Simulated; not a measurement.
Geometry relaxation, with input and output: Ta₃O₈ (part 1 of 3)

The run: geometry relaxation of Ta₃O₈ (defect cell, 55 atoms in the cell). Method and program: DFT PBE, scalar-relativistic, plane waves, PAW, spin-polarised.

The structure derives from a Materials Project entry.

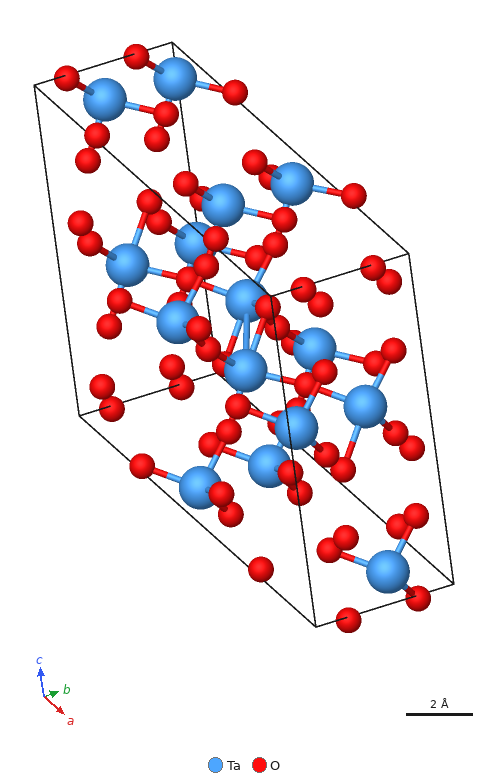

Fig. 1: The structure as given in the input (ball-and-stick view of the cell of the calculation, seen slightly off an axis). An atom can appear more than once, as a periodic image. Near neighbours in the periodic cell (some may lie outside the picture): Ta has 5 O at 1.87 to 2.08 Å and 1 Ta at 3.06 Å; Ta has 5 O at 1.88 to 2.14 Å; O has 1 Ta at 1.90 to 2.14 Å; O has 2 Ta at 1.87 to 2.08 Å.

### Input file
```yaml
crystal:
  lattice:
    - [-8.837244, -6.653524, 0.0]
    - [8.837244, -6.653524, 0.0]
    - [0.485456, 6.653524, 8.919466]
  atoms:
    - { symbol: Ta, position: [0.456911, 0.115966, 0.559544] }
    - { symbol: Ta, position: [0.456911, 0.115966, 0.059544] }
    - { symbol: Ta, position: [0.956911, 0.115966, 0.559544] }
    - { symbol: Ta, position: [0.956911, 0.615966, 0.059544] }
    - { symbol: Ta, position: [0.456911, 0.615966, 0.559544] }
    - { symbol: Ta, position: [0.456911, 0.615966, 0.059544] }
    - { symbol: Ta, position: [0.956911, 0.615966, 0.559544] }
    - { symbol: Ta, position: [0.056422, 0.397367, 0.440456] }
    - { symbol: Ta, position: [0.556422, 0.397367, 0.940456] }
    - { symbol: Ta, position: [0.556422, 0.397367, 0.440456] }
    - { symbol: Ta, position: [0.056422, 0.397367, 0.940456] }
    - { symbol: Ta, position: [0.056422, 0.897367, 0.440456] }
    - { symbol: Ta, position: [0.556422, 0.897367, 0.940456] }
    - { symbol: Ta, position: [0.556422, 0.897367, 0.440456] }
    - { symbol: Ta, position: [0.0634448514, 0.8962757365, 0.9430885099] }
    - { symbol: O, position: [0.0198054079, 0.2649893594, 0.248331211], spin: 0.5 }
    - { symbol: O, position: [0.52157, 0.27157, 0.75] }
    - { symbol: O, position: [0.52157, 0.27157, 0.25] }
    - { symbol: O, position: [0.02157, 0.27157, 0.75] }
    - { symbol: O, position: [0.02157, 0.77157, 0.25] }
    - { symbol: O, position: [0.52157, 0.77157, 0.75] }
    - { symbol: O, position: [0.52157, 0.77157, 0.25] }
    - { symbol: O, position: [0.02157, 0.77157, 0.75] }
    - { symbol: O, position: [0.992862, 0.248608, 0.484444] }
    - { symbol: O, position: [0.492862, 0.248608, 0.984444] }
    - { symbol: O, position: [0.492862, 0.248608, 0.484444] }
    - { symbol: O, position: [0.9908087001, 0.2470836108, 0.9826801554], spin: 0.5 }
    - { symbol: O, position: [0.992862, 0.748608, 0.484444] }
    - { symbol: O, position: [0.492862, 0.748608, 0.984444] }
    - { symbol: O, position: [0.492862, 0.748608, 0.484444] }
    - { symbol: O, position: [0.992862, 0.748608, 0.984444] }
    - { symbol: O, position: [0.916763, 0.458962, 0.363156] }
    - { symbol: O, position: [0.416763, 0.458962, 0.863156] }
    - { symbol: O, position: [0.416763, 0.458962, 0.363156] }
    - { symbol: O, position: [0.916763, 0.458962, 0.863156] }
    - { symbol: O, position: [0.916763, 0.958962, 0.363156] }
    - { symbol: O, position: [0.416763, 0.958962, 0.863156] }
    - { symbol: O, position: [0.416763, 0.958962, 0.363156] }
    - { symbol: O, position: [0.9152173518, 0.9597905071, 0.865438978] }
    - { symbol: O, position: [0.0938590864, 0.0525053341, 0.1409891592], spin: 0.5 }
    - { symbol: O, position: [0.595806, 0.053607, 0.636844] }
    - { symbol: O, position: [0.595806, 0.053607, 0.136844] }
    - { symbol: O, position: [0.095806, 0.053607, 0.636844] }
    - { symbol: O, position: [0.095806, 0.553607, 0.136844] }
    - { symbol: O, position: [0.595806, 0.553607, 0.636844] }
    - { symbol: O, position: [0.595806, 0.553607, 0.136844] }
    - { symbol: O, position: [0.095806, 0.553607, 0.636844] }
    - { symbol: O, position: [0.7644357635, 0.0132325264, 0.0220168068], spin: 0.5 }
    - { symbol: O, position: [0.264164, 0.008418, 0.515556] }
    - { symbol: O, position: [0.264164, 0.008418, 0.015556] }
    - { symbol: O, position: [0.764164, 0.008418, 0.515556] }
    - { symbol: O, position: [0.764164, 0.508418, 0.015556] }
    - { symbol: O, position: [0.264164, 0.508418, 0.515556] }
    - { symbol: O, position: [0.264164, 0.508418, 0.015556] }
    - { symbol: O, position: [0.764164, 0.508418, 0.515556] }
magnetization:
  spin_polarized: true
basis:
  ecutwfc: 420
  fft_grid_basis: typed
kpoints:
  mp_grid: { grid: [2, 2, 2] }
hamiltonian:
  xc: pbe
  pseudopotentials: { kind: paw }
scf:
  occupations: { method: gaussian, width: 0.05 }
output:
  forces: true
  stress: false
  eigenvalues: false
  bader: false
  write_density: false
  volumetric_format: npy
  populations: true
relax:
  adjacent_minimum: "off"
  max_steps: 30
  f_tol: 0.05
```

Command:
```bash
dft run input.yaml --threads 8 --pin off --max-ram 16384MiB --backend cpu --events-out ev --progress --plain --runs-dir out
```

### What the program printed
```
settings of this run that can trade accuracy for cost: output.eigenvalues: false. Do not mix this run's numbers with those of runs without the same settings; the input reference describes each key
Engine: dft, aarch64-unknown-linux-gnu
Pseudopotentials: kind: paw
Pseudopotential: Ta, paw, valence charge 13, recommended cutoff 420 eV (normal), Ta.paw
Pseudopotential: O, paw, valence charge 6, recommended cutoff 420 eV (normal), O.paw
Functional definition: PBE
  parameter kappa = 0.804
  parameter beta = 0.06672455060314922
  exchange = pbe_x(kappa = kappa, mu = beta*pi^2/3)
  correlation = pbe_c(beta = beta)
Crystal: 55 atoms, lattice volume = 1048.908 Å³
Basis set: ecut = 420 eV, 20569 PW (Γ), exchange–correlation on 150×150×150 points (8 copies of the dense FFT grid, shifted against one another)
Bands: 274, of which v1, the nominal top of the filled ones, is band 218 counted from 1 (217 counted from 0)
Symmetry: 1 space group operations
Space group: P1 (ITA 1), of the structure as read, at distance tolerance 1.0e-4 Å
Magnetic group: BNS 1.1 (UNI 1), of the structure as read, at distance tolerance 1.0e-4 Å
k-points: 8
Non-local potential: Ta, projectors of the file, l = 0: 3, l = 1: 2, l = 2: 2, l = 3: 1
Non-local potential: O, projectors of the file, l = 0: 2, l = 1: 2, l = 2: 1
PAW form: soft (Blöchl's): semilocal exchange-correlation on the pseudo side does not see the compensation charge
PAW one-centre angular grid: Ta, 590 points (default); XC on 64 Gauss nodes
PAW one-centre angular grid: O, 110 points (default); XC on 64 Gauss nodes
Initial density: superposition of atomic densities (chi_scale 0.1, normalization cell, long waves kept (reshape's long-wave potential 0.50 eV rms))
Starting moments: Σ|m| = 2 μB on 4 of 55 sites
Initial wavefunctions: pseudopotential atomic-orbital guess
Functional: x = pbe(κ = 0.804, μ = 0.2195149727645171), c = pbe(β = 0.06672455060314922)
SCF iter   1: F=—  HF=-171733.475593 eV  |F-HF|=—  |Δ(HF+E_count)|=         —  Δρ=4.08e-2 (↑3.70e-2 ↓4.08e-2)  dr2=8.80e1  dr2_m=4.98e-1  M=2.689 μB ∫|m|=3.059 μB  β_m=0.30  ethr=3.10e-3  ⟨swp⟩=6.0  Hψ=14904  notcnv=0  defer=301
Mixer restart at iter 1: flushing history
preconditioner: auto → none  [metal: Δε(μ)=0.014 eV  Ē_g=11.279 eV  σ=0.050 eV  W_gap=0.16  n_scr=224 (ndim 8)  ℏωp=20.3 eV  f_vac=0.212  D(μ)=19.37/eV (n_scr^D=110)  sad-step TF]
SCF iter   2: F=—  HF=-171724.205350 eV  |F-HF|=—  |Δ(HF+E_count)|=    9.27e0  Δρ=3.20e-2 (↑2.42e-2 ↓3.20e-2)  dr2=3.58e1  dr2_m=2.13e0  M=5.000 μB ∫|m|=5.050 μB  β_m=0.39  ethr=3.10e-3  ⟨swp⟩=3.0  Hψ=7151  notcnv=0  defer=788
SCF iter   3: F=—  HF=-171714.707653 eV  |F-HF|=—  |Δ(HF+E_count)|=    9.50e0  Δρ=3.79e-2 (↑3.59e-2 ↓3.79e-2)  dr2=8.66e1  dr2_m=5.05e-1  M=1.000 μB ∫|m|=2.160 μB  β_m=0.19  ethr=3.10e-3  ⟨swp⟩=3.5  Hψ=7844  notcnv=0  defer=786  recentre
SCF iter   4: F=—  HF=-171718.708196 eV  |F-HF|=—  |Δ(HF+E_count)|=    4.00e0  Δρ=2.12e-2 (↑1.65e-2 ↓2.12e-2)  dr2=1.25e1  dr2_m=1.17e0  M=5.000 μB ∫|m|=5.089 μB  β_m=0.28  ethr=3.10e-3  ⟨swp⟩=3.0  Hψ=7174  notcnv=0  defer=807
SCF iter   5: F=—  HF=-171717.384145 eV  |F-HF|=—  |Δ(HF+E_count)|=    1.32e0  Δρ=9.87e-3 (↑7.12e-3 ↓9.87e-3)  dr2=6.34e-1  dr2_m=4.28e-1  M=4.999 μB ∫|m|=5.222 μB  β_m=0.32  ethr=2.88e-3  ⟨swp⟩=2.5  Hψ=7103  notcnv=0  defer=797
SCF iter   6: F=—  HF=-171717.675736 eV  |F-HF|=—  |Δ(HF+E_count)|=   2.92e-1  Δρ=7.56e-3 (↑4.43e-3 ↓7.56e-3)  dr2=2.43e-1  dr2_m=2.66e-1  M=5.000 μB ∫|m|=5.307 μB  β_m=0.48  ethr=1.46e-4  ⟨swp⟩=2.2  Hψ=7047  notcnv=0  defer=797
SCF iter   7: F=—  HF=-171717.937194 eV  |F-HF|=—  |Δ(HF+E_count)|=         —  Δρ=5.07e-3 (↑2.98e-3 ↓5.07e-3)  dr2=2.86e-1  dr2_m=1.18e-1  M=5.000 μB ∫|m|=5.466 μB  β_m=0.48  ethr=5.59e-5  ⟨swp⟩=2.2  Hψ=7161  notcnv=0  defer=797
SCF iter   8: F=—  HF=-171717.958281 eV  |F-HF|=—  |Δ(HF+E_count)|=   2.11e-2  Δρ=2.72e-3 (↑1.28e-3 ↓2.72e-3)  dr2=6.85e-2  dr2_m=2.47e-2  M=5.000 μB ∫|m|=5.541 μB  β_m=0.51  ethr=5.59e-5  ⟨swp⟩=2.1  Hψ=6651  notcnv=0  defer=797
SCF iter   9: F=—  HF=-171717.970096 eV  |F-HF|=—  |Δ(HF+E_count)|=   1.18e-2  Δρ=2.32e-3 (↑1.16e-3 ↓2.32e-3)  dr2=6.85e-2  dr2_m=1.57e-2  M=5.000 μB ∫|m|=5.553 μB  β_m=0.48  ethr=1.58e-5  ⟨swp⟩=2.0  Hψ=7168  notcnv=0  defer=797
SCF iter  10: F=—  HF=-171717.974355 eV  |F-HF|=—  |Δ(HF+E_count)|=   4.26e-3  Δρ=1.50e-3 (↑5.49e-4 ↓1.50e-3)  dr2=1.65e-2  dr2_m=7.16e-3  M=5.000 μB ∫|m|=5.573 μB  β_m=0.55  ethr=1.57e-5  ⟨swp⟩=2.0  Hψ=6749  notcnv=0  defer=797
SCF iter  11: F=—  HF=-171717.981872 eV  |F-HF|=—  |Δ(HF+E_count)|=   7.52e-3  Δρ=9.41e-4 (↑5.93e-4 ↓9.41e-4)  dr2=2.09e-2  dr2_m=2.16e-3  M=5.000 μB ∫|m|=5.582 μB  β_m=0.47  ethr=3.80e-6  ⟨swp⟩=2.1  Hψ=7209  notcnv=0  defer=793
SCF iter  12: F=—  HF=-171717.980812 eV  |F-HF|=—  |Δ(HF+E_count)|=   1.06e-3  Δρ=5.47e-4 (↑2.37e-4 ↓5.47e-4)  dr2=4.74e-3  dr2_m=8.18e-4  M=5.000 μB ∫|m|=5.584 μB  β_m=0.45  ethr=3.80e-6  ⟨swp⟩=2.0  Hψ=6707  notcnv=0  defer=793
SCF iter  13: F=—  HF=-171717.981044 eV  |F-HF|=—  |Δ(HF+E_count)|=   2.32e-4  Δρ=3.43e-4 (↑1.54e-4 ↓3.43e-4)  dr2=1.35e-3  dr2_m=3.81e-4  M=5.000 μB ∫|m|=5.580 μB  β_m=0.44  ethr=1.09e-6  ⟨swp⟩=2.0  Hψ=6487  notcnv=0  defer=793
SCF iter  14: F=—  HF=-171717.981189 eV  |F-HF|=—  |Δ(HF+E_count)|=   1.45e-4  Δρ=2.44e-4 (↑9.55e-5 ↓2.44e-4)  dr2=5.30e-4  dr2_m=2.11e-4  M=5.000 μB ∫|m|=5.580 μB  β_m=0.53  ethr=3.11e-7  ⟨swp⟩=2.0  Hψ=6688  notcnv=0  defer=793
SCF iter  15: F=—  HF=-171717.981362 eV  |F-HF|=—  |Δ(HF+E_count)|=   1.73e-4  Δρ=1.50e-4 (↑6.64e-5 ↓1.50e-4)  dr2=2.20e-4  dr2_m=7.03e-5  M=5.000 μB ∫|m|=5.576 μB  β_m=0.54  ethr=1.22e-7  ⟨swp⟩=2.1  Hψ=6654  notcnv=0  defer=793
SCF iter  16: F=—  HF=-171717.981397 eV  |F-HF|=—  |Δ(HF+E_count)|=   3.49e-5  Δρ=1.33e-4 (↑4.73e-5 ↓1.33e-4)  dr2=1.13e-4  dr2_m=5.68e-5  M=5.000 μB ∫|m|=5.576 μB  β_m=0.65  ethr=5.05e-8  ⟨swp⟩=2.0  Hψ=6710  notcnv=0  defer=793
SCF iter  17: F=—  HF=-171717.981464 eV  |F-HF|=—  |Δ(HF+E_count)|=   6.73e-5  Δρ=1.16e-4 (↑5.31e-5 ↓1.16e-4)  dr2=1.94e-4  dr2_m=3.60e-5  M=5.000 μB ∫|m|=5.575 μB  β_m=0.59  ethr=2.59e-8  ⟨swp⟩=2.0  Hψ=6891  notcnv=0  defer=793
SCF iter  18: F=—  HF=-171717.981501 eV  |F-HF|=—  |Δ(HF+E_count)|=   3.63e-5  Δρ=1.04e-4 (↑3.44e-5 ↓1.04e-4)  dr2=7.88e-5  dr2_m=3.14e-5  M=5.000 μB ∫|m|=5.574 μB  β_m=0.60  ethr=2.59e-8  ⟨swp⟩=2.0  Hψ=6860  notcnv=0  defer=793
SCF iter  19: F=—  HF=-171717.981577 eV  |F-HF|=—  |Δ(HF+E_count)|=   7.62e-5  Δρ=1.20e-4 (↑4.51e-5 ↓1.20e-4)  dr2=2.70e-4  dr2_m=3.16e-5  M=5.000 μB ∫|m|=5.574 μB  β_m=0.41  ethr=1.81e-8  ⟨swp⟩=2.0  Hψ=6872  notcnv=0  defer=793
SCF iter  20: F=—  HF=-171717.981599 eV  |F-HF|=—  |Δ(HF+E_count)|=   2.25e-5  Δρ=1.00e-4 (↑2.78e-5 ↓1.00e-4)  dr2=1.13e-4  dr2_m=2.68e-5  M=5.000 μB ∫|m|=5.574 μB  β_m=0.58  ethr=1.81e-8  ⟨swp⟩=2.0  Hψ=6817  notcnv=0  defer=793
SCF iter  21: F=—  HF=-171717.981628 eV  |F-HF|=—  |Δ(HF+E_count)|=   2.93e-5  Δρ=7.52e-5 (↑2.51e-5 ↓7.52e-5)  dr2=5.45e-5  dr2_m=1.60e-5  M=5.000 μB ∫|m|=5.574 μB  β_m=0.26  ethr=1.44e-8  ⟨swp⟩=2.0  Hψ=12302  notcnv=0
SCF iter  22: F=-171717.981648 eV  HF=-171717.981649 eV  |F-HF|=1.34e-6  |Δ(HF+E_count)|=   2.04e-5  Δρ=5.53e-5 (↑1.63e-5 ↓5.53e-5)  dr2=1.38e-5  dr2_m=9.82e-6  M=5.000 μB ∫|m|=5.574 μB  ethr=1.25e-8  ⟨swp⟩=3.0  Hψ=10254  notcnv=0
SCF 1 converged in 22 iterations: F = -171717.981648 eV  dr2 = 1.38e-5
  greatest PAW one-centre occupation: 1.000 electrons in one spin orbital (limit 2), on the Ta atom at site 14 (counted from 0), in its partial waves of l = 0
relax step   1: F+E_penalty+E_count = -171717.98164752 eV  Δ(F+E_penalty+E_count) = +0.000e0 eV  max|allowed force component| = 2.919e0 eV/Å  Δτ_max = 0.0000 Å  (22 SCF iters, dr2 threshold 6.25e-5 eV, accepted)
Initial density: handed on by an earlier stage of this run
Starting moments: Σ|m| = 2 μB on 4 of 55 sites; this step starts from the density that it was given
Initial wavefunctions: those handed on with the density
iter 1 solved again at ethr=8.75e-5 eV; its pass at ethr=3.10e-3 eV (dr2=3.81e-1 eV) is discarded
SCF iter   1: F=—  HF=-171718.052591 eV  |F-HF|=—  |Δ(HF+E_count)|=         —  Δρ=1.13e-2 (↑3.89e-3 ↓1.13e-2)  dr2=3.81e-1  dr2_m=3.86e-1  M=5.000 μB ∫|m|=5.582 μB  β_m=0.30  ethr=8.75e-5  ⟨swp⟩=1.1  Hψ=12963  notcnv=0  defer=811
preconditioner: auto → Resta (q_TF=auto, 2.356 Å⁻¹)  ε∞=4.3  [insulator: Δε(μ)=0.362 eV  Ē_g=11.206 eV  σ=0.050 eV  W_gap=1.00  n_scr=224 (ndim 8)  ℏωp=20.3 eV  f_vac=0.304  D(μ)=0.00/eV (n_scr^D=0)  ε∞_Penn≈4.3]
spin=Collinear: Resta preconditioning applied to the charge; magnetization (m = ρ↑ − ρ↓) channel mixes plain (no charge-response kernel on spin).
SCF iter   2: F=—  HF=-171718.236981 eV  |F-HF|=—  |Δ(HF+E_count)|=   1.84e-1  Δρ=7.96e-3 (↑2.84e-3 ↓7.96e-3)  dr2=1.63e-1  dr2_m=2.06e-1  M=5.000 μB ∫|m|=5.578 μB  β_m=0.64  ethr=8.75e-5  ⟨swp⟩=2.0  Hψ=6659  notcnv=0  defer=811
SCF iter   3: F=—  HF=-171718.473583 eV  |F-HF|=—  |Δ(HF+E_count)|=         —  Δρ=1.35e-3 (↑1.04e-3 ↓1.35e-3)  dr2=3.73e-2  dr2_m=3.88e-3  M=5.000 μB ∫|m|=5.585 μB  β_m=0.64  ethr=3.74e-5  ⟨swp⟩=2.5  Hψ=6836  notcnv=0  defer=811
SCF iter   4: F=—  HF=-171718.475064 eV  |F-HF|=—  |Δ(HF+E_count)|=   1.48e-3  Δρ=7.04e-4 (↑5.71e-4 ↓7.04e-4)  dr2=1.32e-2  dr2_m=4.87e-4  M=5.000 μB ∫|m|=5.588 μB  β_m=0.55  ethr=8.58e-6  ⟨swp⟩=2.0  Hψ=6931  notcnv=0  defer=811
SCF iter   5: F=—  HF=-171718.473060 eV  |F-HF|=—  |Δ(HF+E_count)|=   2.00e-3  Δρ=3.50e-4 (↑1.47e-4 ↓3.50e-4)  dr2=8.41e-4  dr2_m=3.58e-4  M=5.000 μB ∫|m|=5.589 μB  β_m=0.76  ethr=3.03e-6  ⟨swp⟩=2.0  Hψ=6431  notcnv=0  defer=811
SCF iter   6: F=—  HF=-171718.473445 eV  |F-HF|=—  |Δ(HF+E_count)|=   3.86e-4  Δρ=2.29e-4 (↑9.73e-5 ↓2.29e-4)  dr2=4.69e-4  dr2_m=1.36e-4  M=5.000 μB ∫|m|=5.591 μB  β_m=0.86  ethr=1.93e-7  ⟨swp⟩=2.1  Hψ=6882  notcnv=0  defer=811
SCF iter   7: F=—  HF=-171718.473651 eV  |F-HF|=—  |Δ(HF+E_count)|=   2.06e-4  Δρ=1.60e-4 (↑9.02e-5 ↓1.60e-4)  dr2=3.52e-4  dr2_m=5.47e-5  M=5.000 μB ∫|m|=5.592 μB  β_m=0.85  ethr=1.08e-7  ⟨swp⟩=2.0  Hψ=6890  notcnv=0  defer=811
SCF iter   8: F=—  HF=-171718.473696 eV  |F-HF|=—  |Δ(HF+E_count)|=   4.43e-5  Δρ=1.28e-4 (↑7.08e-5 ↓1.28e-4)  dr2=2.47e-4  dr2_m=2.98e-5  M=5.000 μB ∫|m|=5.592 μB  β_m=0.78  ethr=8.09e-8  ⟨swp⟩=2.0  Hψ=6890  notcnv=0  defer=811
SCF iter   9: F=-171718.473686 eV  HF=-171718.473693 eV  |F-HF|=7.66e-6  |Δ(HF+E_count)|=   2.33e-6  Δρ=7.37e-5 (↑1.91e-5 ↓7.37e-5)  dr2=3.52e-5  dr2_m=1.40e-5  M=5.000 μB ∫|m|=5.592 μB  ethr=2.30e-8  ⟨swp⟩=2.0  Hψ=12802  notcnv=0
SCF 2 converged in 9 iterations: F = -171718.473686 eV  dr2 = 3.52e-5
relax step   2: F+E_penalty+E_count = -171718.47368565 eV  Δ(F+E_penalty+E_count) = -4.920e-1 eV  max|allowed force component| = 7.516e-1 eV/Å  Δτ_max = 0.1357 Å  (9 SCF iters, dr2 threshold 1.00e-4 eV, accepted)
[... from here on the SCF iterations and repeated set-up lines of each step are left out, up to the last step ...]
SCF 3 converged in 8 iterations: F = -171718.619452 eV  dr2 = 3.26e-5
relax step   3: F+E_penalty+E_count = -171718.61945161 eV  Δ(F+E_penalty+E_count) = -1.458e-1 eV  max|allowed force component| = 7.825e-1 eV/Å  Δτ_max = 0.1743 Å  (8 SCF iters, dr2 threshold 3.53e-5 eV, accepted)
SCF 4 converged in 8 iterations: F = -171718.682030 eV  dr2 = 1.71e-5
relax step   4: F+E_penalty+E_count = -171718.68202967 eV  Δ(F+E_penalty+E_count) = -6.258e-2 eV  max|allowed force component| = 7.611e-1 eV/Å  Δτ_max = 0.2000 Å  (8 SCF iters, dr2 threshold 4.06e-5 eV, accepted)
SCF 5 converged in 6 iterations: F = -171718.733172 eV  dr2 = 4.21e-5
relax step   5: F+E_penalty+E_count = -171718.73317212 eV  Δ(F+E_penalty+E_count) = -5.114e-2 eV  max|allowed force component| = 2.322e-1 eV/Å  Δτ_max = 0.0664 Å  (6 SCF iters, dr2 threshold 1.00e-4 eV, accepted)
SCF 6 converged in 9 iterations: F = -171718.758321 eV  dr2 = 1.34e-6
relax step   6: F+E_penalty+E_count = -171718.75832053 eV  Δ(F+E_penalty+E_count) = -2.515e-2 eV  max|allowed force component| = 3.369e-1 eV/Å  Δτ_max = 0.2000 Å  (9 SCF iters, dr2 threshold 5.02e-6 eV, accepted)
SCF 7 converged in 6 iterations: F = -171718.773870 eV  dr2 = 8.03e-6
relax step   7: F+E_penalty+E_count = -171718.77386983 eV  Δ(F+E_penalty+E_count) = -1.555e-2 eV  max|allowed force component| = 1.094e-1 eV/Å  Δτ_max = 0.0459 Å  (6 SCF iters, dr2 threshold 1.06e-5 eV, accepted)
SCF 8 converged in 12 iterations: F = -171718.759173 eV  dr2 = 5.77e-8
relax step   8: F+E_penalty+E_count = -171718.75917286 eV  Δ(F+E_penalty+E_count) = +1.470e-2 eV  max|allowed force component| = 2.083e-1 eV/Å  Δτ_max = 0.1997 Å  (12 SCF iters, rejected (line search))
SCF 9 converged in 12 iterations: F = -171718.783553 eV  dr2 = 1.09e-8
relax step   9: F+E_penalty+E_count = -171718.78355327 eV  Δ(F+E_penalty+E_count) = -9.683e-3 eV  max|allowed force component| = 8.489e-2 eV/Å  Δτ_max = 0.0795 Å  (12 SCF iters, accepted)
SCF 10 converged in 10 iterations: F = -171718.785691 eV  dr2 = 5.84e-8
relax step  10: F+E_penalty+E_count = -171718.78569058 eV  Δ(F+E_penalty+E_count) = -2.137e-3 eV  max|allowed force component| = 9.020e-2 eV/Å  Δτ_max = 0.0360 Å  (10 SCF iters, accepted)
SCF 11 converged in 5 iterations: F = -171718.787592 eV  dr2 = 4.82e-6
relax step  11: F+E_penalty+E_count = -171718.78759186 eV  Δ(F+E_penalty+E_count) = -1.901e-3 eV  max|allowed force component| = 4.142e-2 eV/Å  Δτ_max = 0.0120 Å  (5 SCF iters, dr2 threshold 4.90e-6 eV, accepted)
iter 1 solved again at ethr=8.15e-10 eV; its pass at ethr=3.10e-3 eV (dr2=3.55e-6 eV) is discarded
```

Cost: the run behind this (55 atoms in its input) took 14 min of wall time on 8 threads of Arm Neoverse V2, with a peak memory of 9.9 GiB. The host was shared, and the program was a development build.
